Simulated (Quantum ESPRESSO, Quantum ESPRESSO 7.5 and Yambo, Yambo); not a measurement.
## Excitons of PbSe (Clausthalite): kernels and approximations

Wanted: excitons and ε₂ of PbSe (Clausthalite), with cost.

Program: Quantum ESPRESSO 7.5 and Yambo 5.3.0. Level of theory: PBE and many-body steps on it, plane waves. Results are calculated unless marked as measured.

## 1. The starting structure

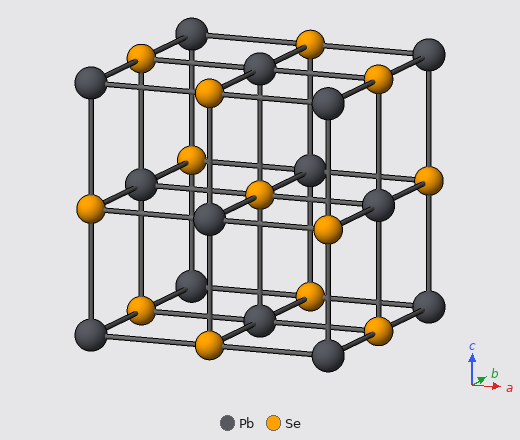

The starting structure, seen slightly off an axis (lead dark grey, selenium orange). This picture shows the conventional cell, with its axes. Some periodic images of atoms are drawn too.

The cell and positions come from the Crystallography Open Database and are kept as given unless a step says otherwise. Spin-orbit coupling is left out unless a step names it.

## 2. Empty states on the mesh, 4×4×4 mesh, 107 bands

This step: Quantum ESPRESSO 7.5; DFT, PBE, plane waves, norm-conserving pseudopotentials.

The sums over transitions need many empty states on a uniform mesh; this step solves for them.

File pw.in:

```
&control
  calculation = 'nscf'
  prefix = 'x'
  outdir = 'o'
  pseudo_dir = 'pseudo'
/
&system
  ibrav = 0
  nat = 2
  ntyp = 2
  ecutwfc = 104.0
  nbnd = 107
  force_symmorphic = .true.
/
&electrons
  conv_thr = 1e-9
  electron_maxstep = 80
  diago_full_acc = .true.
  diago_thr_init = 5e-6
/
ATOMIC_SPECIES
  Pb 207.2 Pb.upf
  Se 78.971 Se.upf
CELL_PARAMETERS angstrom
  -0.0000000000 3.0606500000 3.0606500000
  3.0606500000 -0.0000000000 3.0606500000
  3.0606500000 3.0606500000 -0.0000000000
ATOMIC_POSITIONS crystal
  Pb 0.0000000000 0.0000000000 0.0000000000
  Se 0.5000000000 0.5000000000 0.5000000000
K_POINTS automatic
  4 4 4 0 0 0
```

On the command line:

```sh
OMP_NUM_THREADS=1 mpirun -n 4 pw.x -nk 4 -in pw.in > pw.out
```

Log:

```text
Program PWSCF v.7.5 starts

     This program is part of the open-source Quantum ESPRESSO suite
     for quantum simulation of materials; please cite
         "P. Giannozzi et al., J. Phys.:Condens. Matter 21 395502 (2009);
         "P. Giannozzi et al., J. Phys.:Condens. Matter 29 465901 (2017);
         "P. Giannozzi et al., J. Chem. Phys. 152 154105 (2020);
     in publications or presentations arising from this work. More details at

     Atomic positions and unit cell read from directory:
     o/x.save/

     Message from routine setup:
[...]
-196.7043-136.1826-136.1826-136.1826-128.8480 -70.5360 -70.5359 -70.5359
[...]
65.8415  66.1852  67.2631  67.2631  69.1512  69.1512  70.7849  71.0787
    71.0787  71.6820  72.8257  73.3405  73.9001  73.9001  73.9739  74.8332
    74.8332  76.8727  76.8727

          k = 0.3536 0.0000 0.0000 (  6971 PWs)   bands (ev):

     [... further k-points ...]

     highest occupied, lowest unoccupied level (ev):    10.8961   11.1937

     XML data file, pseudopotentials, collected wavefunctions

=------------------------------------------------------------------------------=
   JOB DONE.
=------------------------------------------------------------------------------=
```

It took 15 s on 4 MPI ranks of Arm Neoverse V1, shared host; peak memory 0.49 GiB.

Numbers from this step:

```yaml
gap: 0.2975 eV
k_of_the_valence_top: 0, 0, -0.5
k_of_the_conduction_bottom: 0, 0, -0.5
least_direct_gap: 0.2975 eV
k_points_computed: 8
lowest_point_of_the_top_converged_band_above_the_valence_top: 65.0102 eV
```

On this mesh the gap is 0.298 eV.

The density comes from a self-consistent run that is not shown.

## 3. Conversion and set-up

This step: Yambo 5.3.0; conversion and set-up on PBE, plane waves, norm-conserving pseudopotentials.

The states are converted to the many-body program's format and the q mesh is built.

On the command line:

```sh
(cd o/x.save; p2y > p2y.log; mv SAVE ../..); yambo > setup.log
```

Log:

```text
 Yambo, version 5.3.0

 [02] CORE Variables Setup
 =========================

  [02.01] Unit cells
  ==================

  Cell kind             :  FCC
  Atoms in the cell     :  Pb  Se
  number of Pb atoms    :  1
  number of Se atoms    :  1

  List of atomic masses
  Mass of Pb    :  207.2000
  Mass of Se    :  78.97100

  List of atomic coordinates    : [cc]
  Pb1       :  0.000000  0.000000  0.000000  order 1
  Se1       :  5.783790  5.783790  5.783790  order 2

  Alat factors          :  5.783790  5.783790  5.783790 [a.u.]
  Direct lattice volume :  386.9614 [a.u.]
[...]
==========================================

 IBZ Q-points                                      :   8
 BZ  Q-points                                      :   64

 K/Q-points units:
 rlu = crystal or reduced units; cc = cartesian coordinates; iku = interal k-units

 Q [1]          [rlu]:  0.000000  0.000000  0.000000
 Q [2]          [rlu]: -0.51579E-17 -0.51579E-17  0.25000
 Q [3]          [rlu]:  0.10316E-16  0.10316E-16 -0.50000
[...]
Q [7]          [rlu]: -0.18607E-16 -0.50000     -0.50000
 Q [8]          [rlu]:  0.250000 -0.500000 -0.250000

  [03.01] X indexes
  =================

   [03.01.01] Sigma indexes
   ========================

 [06] Game Over & Game summary
```

## 4. Screening and self-energy, 4×4×4 mesh, 107 bands, screening to 149.7 eV

G0W0 replaces the xc potential by the self-energy, built once from these orbitals. Only a window of levels is corrected, while the sums run over the empty bands that the input names.

This step: G0W0 on PBE, plane waves, norm-conserving pseudopotentials.

File gw1.in:

```
HF_and_locXC
gw0
dyson
ppa
em1d
rim_cut
RandQpts= 1000000
RandGvec= 1 RL
EXXRLvcs= 104 Ry
VXCRLvcs= 416 Ry
Chimod= "HARTREE"
% BndsRnXp
 1 | 107 |
%
NGsBlkXp= 11 Ry
% LongDrXp
 1 | 1 | 1 |
%
% GbndRnge
 1 | 107 |
%
DysSolver= "n"
ExtendOut
PPAPntXp= 27.21138 eV
% QPkrange
 3 | 3 | 22 | 25 |
 1 | 1 | 22 | 25 |
%
```

On the command line:

```sh
OMP_NUM_THREADS=1 mpirun -n 4 yambo -F gw1.in -J gw1 -C gw1 > gw1.log
```

Log:

```text
 Yambo, version 5.3.0

 [02] CORE Variables Setup
 =========================

  [... cell, symmetries and grids as in the set-up ...]

  [02.05] Energies & Occupations
  ==============================

  [X] === General ===
  [X] Electronic Temperature                        :  0.000000  0.000000 [eV K]
  [X] Bosonic    Temperature                        :  0.000000  0.000000 [eV K]
  [X] Finite Temperature mode                       : no
  [X] El. density                                   :  0.80221E+24 [cm-3]
[...]
QP @ state[ 1 ] b range                          :  22  25
   QP @ state[ 2 ] K range                          :  3  3
   QP @ state[ 2 ] b range                          :  22  25
   GF energies kind                                 : Perdew, Burke & Ernzerhof(X)+Perdew, Burke & Ernzerhof(C)
   GF WF`s kind                                     : Perdew, Burke & Ernzerhof(X)+Perdew, Burke & Ernzerhof(C)
   Xs energies kind                                 : Perdew, Burke & Ernzerhof(X)+Perdew, Burke & Ernzerhof(C)
   Xs WF`s kind                                     : Perdew, Burke & Ernzerhof(X)+Perdew, Burke & Ernzerhof(C)

 [11] Game Over & Game summary
```

Numbers from this step:

| Property | Result |
| --- | --- |
| G0W0 gap on the points computed | 0.3212 eV |
| starting gap on the mesh | 0.2975 eV |
| k of the valence top | 0, 0, -0.5 |
| k of the conduction bottom | 0, 0, -0.5 |
| least direct G0W0 gap on the computed points | 0.3212 eV |

The gap on the mesh goes from 0.30 eV to 0.32 eV, a correction of +0.02 eV.

The gap opens by 0.024 eV; the next steps shift the empty bands rigidly by 0.024 eV.

## 5. Empty states on the mesh, 4×4×4 mesh, 36 bands

This step: Quantum ESPRESSO 7.5; DFT, PBE, plane waves, norm-conserving pseudopotentials.

pw.in: that of step 2 with these lines changed.

```diff
@@ -11,3 +11,3 @@
   ecutwfc = 104.0
-  nbnd = 107
+  nbnd = 36
   force_symmorphic = .true.
```

On the command line:

```sh
OMP_NUM_THREADS=1 mpirun -n 4 pw.x -nk 4 -in pw.in > pw.out
```

Log:

```text
[banner, memory and clock lines left out]
Program PWSCF v.7.5 starts

     Atomic positions and unit cell read from directory:
     o/x.save/

     Message from routine setup:
     using ibrav=0 with symmetry is DISCOURAGED, use correct ibrav instead

     G-vector sticks info

     bravais-lattice index     =            0
     lattice parameter (alat)  =       8.1795  a.u.
     unit-cell volume          =     386.9614 (a.u.)^3
     number of atoms/cell      =            2
     number of atomic types    =            2
     number of electrons       =        46.00
[...]
23.2172  26.8760  26.9091  26.9091

          k =-0.3536-0.3536 0.3536 (  6934 PWs)   bands (ev):

  -196.7043-136.1826-136.1826-136.1826-128.8480 -70.5360 -70.5359 -70.5359
[...]
-5.9108  -5.9108  -1.6343   2.0942   9.4268   9.4268  10.8961  11.1937
    12.5989  12.5989  19.4551  21.0846  21.0846  21.0861  22.7495  22.7495
    27.0119  27.0119  28.5105  29.0147

          k = 0.3536 0.0000 0.0000 (  6971 PWs)   bands (ev):

     [... further k-points ...]

     highest occupied, lowest unoccupied level (ev):    10.8961   11.1937

     XML data file, pseudopotentials, collected wavefunctions
```

It took 3.5 s on 4 MPI ranks; peak memory 0.32 GiB.

This step gave:

```yaml
gap: 0.2975 eV
k_of_the_valence_top: 0, 0, -0.5
k_of_the_conduction_bottom: 0, 0, -0.5
least_direct_gap: 0.2975 eV
k_points_computed: 8
lowest_point_of_the_top_converged_band_above_the_valence_top: 15.02 eV
```

On this mesh the gap is 0.298 eV.

## 6. Conversion and set-up

This step: Yambo 5.3.0; conversion and set-up on PBE, plane waves, norm-conserving pseudopotentials.

On the command line:

```sh
(cd o/x.save; p2y > p2y.log; mv SAVE ../..); yambo > setup.log
```

Log:

```text
 Yambo, version 5.3.0

 [02] CORE Variables Setup
 =========================

  [02.01] Unit cells
  ==================

  Cell kind             :  FCC
  Atoms in the cell     :  Pb  Se
  number of Pb atoms    :  1
  number of Se atoms    :  1

  List of atomic masses
  Mass of Pb    :  207.2000
  Mass of Se    :  78.97100

  List of atomic coordinates    : [cc]
  Pb1       :  0.000000  0.000000  0.000000  order 1
  Se1       :  5.783790  5.783790  5.783790  order 2

  Alat factors          :  5.783790  5.783790  5.783790 [a.u.]
  Direct lattice volume :  386.9614 [a.u.]
[...]
==========================================

 IBZ Q-points                                      :   8
 BZ  Q-points                                      :   64

 K/Q-points units:
 rlu = crystal or reduced units; cc = cartesian coordinates; iku = interal k-units

 Q [1]          [rlu]:  0.000000  0.000000  0.000000
 Q [2]          [rlu]: -0.51579E-17 -0.51579E-17  0.25000
 Q [3]          [rlu]:  0.10316E-16  0.10316E-16 -0.50000
[...]
Q [7]          [rlu]: -0.18607E-16 -0.50000     -0.50000
 Q [8]          [rlu]:  0.250000 -0.500000 -0.250000

  [03.01] X indexes
  =================

   [03.01.01] Sigma indexes
   ========================

 [06] Game Over & Game summary
```

(Continued in part 2 of 4.)

[Paths, hosts, dates, memory and timing lines, banners, echoed tables and standing remarks are left out of the program output.]

[Logs are printed without paths, hosts, clocks, repeated set-up lines and the standing remarks that a program may print on its own settings, such as how far it seeks lower states.]

[Runs of the session that timed out or met a known fault of the program may be left out.]

[Hosts, paths, dates, database ids (printed as entryN), source tags and the programs' standing remarks are cut or masked in the printed files.]
